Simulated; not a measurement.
**C4H8O: a spread of methods and bases**

Aim: run C4H8O under a spread of inputs, and see what each costs and gives.

Program: an electronic-structure code, Gaussian basis. Level of theory: the settings change from run to run. These are calculated values, not measurements.

## Step 1: The molecule

An earlier PBE0-D4 in a triple-zeta def2 set relaxation fixed the geometry.

SMILES `C=C(C)OC`, 13 atoms, charge 0, spin multiplicity 1.

Atoms are counted from 1 here; the program's logs count them from 0.

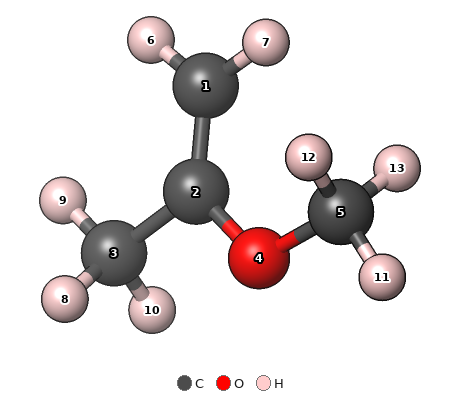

The geometry (carbon dark grey, oxygen red, hydrogen pink); atoms are numbered from 1 in the order of the file.

As a file:

```
C     0.7675    1.1006    0.3432
C    -0.2778    0.2959    0.1452
C    -1.6914    0.6631    0.4362
O    -0.2130   -0.9629   -0.3448
C     1.0604   -1.4615   -0.6711
H     0.6014    2.0913    0.7413
H     1.7863    0.8139    0.1255
H    -2.1202   -0.0312    1.1636
H    -1.7571    1.6758    0.8305
H    -2.2945    0.5946   -0.4729
H     0.9106   -2.4735   -1.0438
H     1.7120   -1.4884    0.2091
H     1.5365   -0.8524   -1.4473
```

## Step 2: wB97X/ANO-RCC-VTZP

Options: atoms shaken by 0.08 Å, the search for lower states set to off.

in.yaml reads:

```yaml
crystal:
  periodic: [false, false, false]
  atoms:
    - {symbol: C, position_ang: [0.695819, 1.075738, 0.358623]}
    - {symbol: C, position_ang: [-0.413769, 0.338128, 0.114511]}
    - {symbol: C, position_ang: [-1.659473, 0.713438, 0.419416]}
    - {symbol: O, position_ang: [-0.259685, -0.939612, -0.366714]}
    - {symbol: C, position_ang: [1.030644, -1.481901, -0.633908]}
    - {symbol: H, position_ang: [0.642012, 2.057371, 0.651726]}
    - {symbol: H, position_ang: [1.756997, 0.768147, 0.222748]}
    - {symbol: H, position_ang: [-1.995443, 0.137652, 1.126077]}
    - {symbol: H, position_ang: [-1.933878, 1.553355, 0.725755]}
    - {symbol: H, position_ang: [-2.348512, 0.771318, -0.495279]}
    - {symbol: H, position_ang: [0.808789, -2.493168, -0.960326]}
    - {symbol: H, position_ang: [1.866071, -1.500456, 0.349642]}
    - {symbol: H, position_ang: [1.566639, -0.860081, -1.404815]}
basis:
  gaussian: {orbitals: ANO-RCC-VTZP}
hamiltonian: {xc: {name: wB97X}}
scf: {lower_state_search: off}
```

Command:

```console
$ dft run in.yaml --threads 4 --pin off --events-out ev --progress --plain --max-ram 10444MiB
```

What it wrote, shortened:

```text
Functional definition: wB97X
  name "wB97X"
  cite "Chai & Head-Gordon, J. Chem. Phys. 128, 084106 (2008) doi:10.1063/1.2834918"
  cite "Becke, J. Chem. Phys. 107, 8554 (1997) doi:10.1063/1.475007"
[...]
  # The coefficients of nought are those of the uniform gas.
[...]
      + exact_x_lr(omega)
[...]
      + integral(e_c_pw_opposite_spin*poly(b97_u_opposite, 1, cos1, cos2, cos3, cos4))
[...]
1528 factors; their error is unknown
469 factors; integrals over basis functions are off by at most 6.2e-6 eV
[...]
mean field -6326.53172623 eV, -232.4957526618 hartree, gradient 3.1e-6 eV, S^2 0.000000; 0 other end points of the search recorded, 0 dependent functions left out
reference -6326.53166472 eV, -232.4957504011 hartree; 20, 20 occupied and 242, 242 virtual orbitals, 1528 factors
Total energy: -6326.53166472 eV, -232.4957504011 hartree
Relativity: scalar
Checks for a lower state left out: stability, starts, cluster_reference, orbital_swaps, neighbouring_geometries, increment
```

It took 9 s on 4 threads of Arm Neoverse V1, shared host; peak memory 0.81 GiB.

## Step 3: B97/6-31++G**

Set apart from the defaults: multiplicity 3, density fitting with def2-universal-jkfit.

in.yaml reads:

```yaml
crystal:
  periodic: [false, false, false]
  atoms:
    - {symbol: C, position_ang: [0.767481, 1.100590, 0.343242]}
    - {symbol: C, position_ang: [-0.277805, 0.295931, 0.145208]}
    - {symbol: C, position_ang: [-1.691364, 0.663109, 0.436212]}
    - {symbol: O, position_ang: [-0.212956, -0.962947, -0.344763]}
    - {symbol: C, position_ang: [1.060399, -1.461479, -0.671114]}
    - {symbol: H, position_ang: [0.601411, 2.091323, 0.741319]}
    - {symbol: H, position_ang: [1.786264, 0.813937, 0.125472]}
    - {symbol: H, position_ang: [-2.120194, -0.031151, 1.163636]}
    - {symbol: H, position_ang: [-1.757150, 1.675775, 0.830472]}
    - {symbol: H, position_ang: [-2.294523, 0.594595, -0.472918]}
    - {symbol: H, position_ang: [0.910626, -2.473539, -1.043832]}
    - {symbol: H, position_ang: [1.712026, -1.488412, 0.209077]}
    - {symbol: H, position_ang: [1.536485, -0.852433, -1.447312]}
basis:
  gaussian: {orbitals: "6-31++G**", fitting: {mean_field: def2-universal-jkfit}}
magnetization: {spin_polarized: true, initial_magnetization: 2}
hamiltonian: {xc: {name: B97}}
```

Same command.

What it wrote, shortened:

```text
Functional definition: B97
  name "B97"
  cite "Becke, J. Chem. Phys. 107, 8554 (1997) doi:10.1063/1.475007"
[...]
      + integral(e_c_pw_opposite_spin*poly(b97_u_opposite, cos0, cos1, cos2))
521 factors; integrals over basis functions are off by at most 2.1e-1 eV
[...]
mean field -6318.55468527 eV, -232.2026018135 hartree, gradient 2.3e-5 eV, S^2 2.006376; 4 other end points of the search recorded, 0 dependent functions left out
reference -6318.55476050 eV, -232.2026045781 hartree; 21, 19 occupied and 122, 124 virtual orbitals, 521 factors
Total energy: -6318.55476050 eV, -232.2026045781 hartree
```

It took 9 s on 4 threads of Arm Neoverse V1, shared host; peak memory 0.49 GiB.

⟨S²⟩ 2.006.

## Step 4: revPBE0/6-31G*

Set apart from the defaults: the search for lower states set to light.

Edit in.yaml of step 3 so:

```diff
@@ -17,4 +17,4 @@
 basis:
-  gaussian: {orbitals: "6-31++G**", fitting: {mean_field: def2-universal-jkfit}}
-magnetization: {spin_polarized: true, initial_magnetization: 2}
-hamiltonian: {xc: {name: B97}}
+  gaussian: {orbitals: "6-31G*"}
+hamiltonian: {xc: {name: revPBE0}}
+scf: {lower_state_search: light}
```

The command is unchanged.

What it wrote:

```text
Functional definition: revPBE0
  name "revPBE0"
  cite "Zhang & Yang, Phys. Rev. Lett. 80, 890 (1998) doi:10.1103/PhysRevLett.80.890"
  cite "Adamo & Barone, J. Chem. Phys. 110, 6158 (1999) doi:10.1063/1.478522"
  cite "Perdew, Burke & Ernzerhof, Phys. Rev. Lett. 77, 3865 (1996) doi:10.1103/PhysRevLett.77.3865"
  parameter a = 0.25
  parameter kappa = 1.245
  parameter beta = 0.06672455060314922
  exchange = (1 - a)*pbe_x(kappa = kappa, mu = beta*pi^2/3) + a*exact_x
  correlation = pbe_c(beta = beta)
1199 factors; their error is unknown
mean field evaluation 1: about -6316.8015 eV, gradient 4.8e1 eV
mean field evaluation 2: about -6317.2680 eV, gradient 4.5e1 eV
mean field evaluation 4: about -6321.9675 eV, gradient 2.0e0 eV
mean field evaluation 8: about -6321.9812 eV, gradient 2.3e-1 eV
mean field evaluation 16: about -6321.9376 eV, gradient 8.8e-5 eV
mean field -6321.93756216 eV, -232.3269202464 hartree, gradient 2.4e-5 eV, S^2 0.000000; 0 other end points of the search recorded, 0 dependent functions left out
reference -6321.93758311 eV, -232.3269210162 hartree; 20, 20 occupied and 71, 71 virtual orbitals, 1199 factors
Total energy: -6321.93758311 eV, -232.3269210162 hartree
```

It took 0.85 s on 4 threads of Arm Neoverse V1, shared host; peak memory 0.49 GiB.

## Step 5: r2SCAN0/aug-cc-pVDZ

This run has a point charge of 0.50 e beside it.

Edit in.yaml of step 4 so:

```diff
@@ -17,4 +17,4 @@
 basis:
-  gaussian: {orbitals: "6-31G*"}
-hamiltonian: {xc: {name: revPBE0}}
-scf: {lower_state_search: light}
+  gaussian: {orbitals: aug-cc-pVDZ, point_charges: [{charge: 0.50, position_ang: [4.718, -0.676, 0.741]}]}
+hamiltonian: {xc: {name: r2SCAN0}}
+output: {forces: true}
```

The command is unchanged.

What it wrote, shortened:

```text
Functional definition: r2SCAN0
  name "r2SCAN0"
  cite "Bursch, Neugebauer, Ehlert & Grimme, J. Chem. Phys. 156, 134105 (2022) doi:10.1063/5.0086040"
  cite "Furness, Kaplan, Ning, Perdew & Sun, J. Phys. Chem. Lett. 11, 8208 (2020) doi:10.1021/acs.jpclett.0c02405"
  cite "Furness, Kaplan, Ning, Perdew & Sun, J. Phys. Chem. Lett. 11, 9248 (2020) doi:10.1021/acs.jpclett.0c03077"
  parent r2scan
[...]
1626 factors; their error is unknown
[...]
mean field -6321.14853373 eV, -232.2979239861 hartree, gradient 2.1e-5 eV, S^2 0.000000; 0 other end points of the search recorded, 0 dependent functions left out
[...]
reference -6321.14855893 eV, -232.2979249122 hartree; 20, 20 occupied and 167, 167 virtual orbitals, 1626 factors
Total energy: -6321.14855893 eV, -232.2979249122 hartree
Atom 0 at     0.767481     1.100590     0.343242 Å, force     0.215330     0.139215     0.098708 eV/Å
[...]
Atom 3 at    -0.212956    -0.962947    -0.344763 Å, force     0.141768    -0.144835    -0.025162 eV/Å
Atom 4 at     1.060399    -1.461479    -0.671114 Å, force    -0.118796     0.005031    -0.137643 eV/Å
Atom 5 at     0.601411     2.091323     0.741319 Å, force    -0.005197     0.063869     0.018122 eV/Å
Atom 6 at     1.786264     0.813937     0.125472 Å, force     0.082161    -0.010400    -0.076336 eV/Å
Atom 7 at    -2.120194    -0.031151     1.163636 Å, force     0.001711    -0.043399     0.027793 eV/Å
Atom 8 at    -1.757150     1.675775     0.830472 Å, force     0.012831     0.046411     0.014788 eV/Å
Atom 9 at    -2.294523     0.594595    -0.472918 Å, force    -0.005785    -0.011706    -0.047979 eV/Å
Atom 10 at     0.910626    -2.473539    -1.043832 Å, force    -0.012898    -0.032409     0.002984 eV/Å
Atom 11 at     1.712026    -1.488412     0.209077 Å, force     0.014296    -0.022209     0.176329 eV/Å
Atom 12 at     1.536485    -0.852433    -1.447312 Å, force    -0.012178     0.054758    -0.072596 eV/Å
Dipole moment:    -0.102317    -0.030582    -0.059396 e Å
```

Run time: 5.5 s. Hardware: 4 threads of Arm Neoverse V1, shared host; peak memory 0.55 GiB.

Largest force 0.307 eV/Å, dipole 0.59 D.

## Step 6: HSE06/6-31G

Options: multiplicity 3, restricted open-shell orbitals, D3(BJ) dispersion, the search for lower states set to full.

Edit in.yaml of step 5 so:

```diff
@@ -17,4 +17,6 @@
 basis:
-  gaussian: {orbitals: aug-cc-pVDZ, point_charges: [{charge: 0.50, position_ang: [4.718, -0.676, 0.741]}]}
-hamiltonian: {xc: {name: r2SCAN0}}
+  gaussian: {orbitals: 6-31G}
+magnetization: {spin_polarized: false, initial_magnetization: 2}
+hamiltonian: {xc: {name: HSE06}, dispersion: d3bj}
+scf: {lower_state_search: full}
 output: {forces: true}
```

Launched as before.

What it wrote, shortened:

```text
Functional definition: HSE06
  name "HSE06"
  cite "Heyd, Scuseria & Ernzerhof, J. Chem. Phys. 118, 8207 (2003) doi:10.1063/1.1564060"
  cite "Krukau, Vydrov, Izmaylov & Scuseria, J. Chem. Phys. 125, 224106 (2006) doi:10.1063/1.2404663"
  cite "Heyd & Scuseria, J. Chem. Phys. 120, 7274 (2004) doi:10.1063/1.1668634"
  cite "Ernzerhof & Perdew, J. Chem. Phys. 109, 3313 (1998) doi:10.1063/1.476928"
  cite "Perdew, Burke & Ernzerhof, Phys. Rev. Lett. 77, 3865 (1996) doi:10.1103/PhysRevLett.77.3865"
  parent pbe
[...]
  # The whole range is PBE's own exchange, as in plane waves. The composition of these papers is wPBEh.
[...]
839 factors; integrals over basis functions are off by at most 2.4e-4 eV
124 factors; integrals over basis functions are off by at most 2.5e-7 eV
[...]
Atom 3 at    -0.212956    -0.962947    -0.344763 Å, force    -0.239541    -1.057686    -0.379993 eV/Å
Atom 4 at     1.060399    -1.461479    -0.671114 Å, force     0.991733    -0.693974    -0.371704 eV/Å
Atom 5 at     0.601411     2.091323     0.741319 Å, force     0.194660     0.025416    -0.010722 eV/Å
Atom 6 at     1.786264     0.813937     0.125472 Å, force     0.102615     0.206849     0.068775 eV/Å
Atom 7 at    -2.120194    -0.031151     1.163636 Å, force    -0.352415    -0.106591     0.234635 eV/Å
Atom 8 at    -1.757150     1.675775     0.830472 Å, force    -0.096114     0.142764     0.064697 eV/Å
Atom 9 at    -2.294523     0.594595    -0.472918 Å, force    -0.394802     0.050031    -0.175714 eV/Å
Atom 10 at     0.910626    -2.473539    -1.043832 Å, force     0.049063    -0.021864    -0.013539 eV/Å
Atom 11 at     1.712026    -1.488412     0.209077 Å, force     0.086470    -0.133985    -0.028261 eV/Å
Atom 12 at     1.536485    -0.852433    -1.447312 Å, force     0.080628    -0.112618    -0.084093 eV/Å
Dipole moment:     0.351206    -0.006043    -0.039468 e Å
```

It took 5.5 s on 4 threads of Arm Neoverse V1, shared host; peak memory 0.49 GiB.

Largest force 9.508 eV/Å, dipole 1.70 D.

(Part 1 of 2 ends here.)
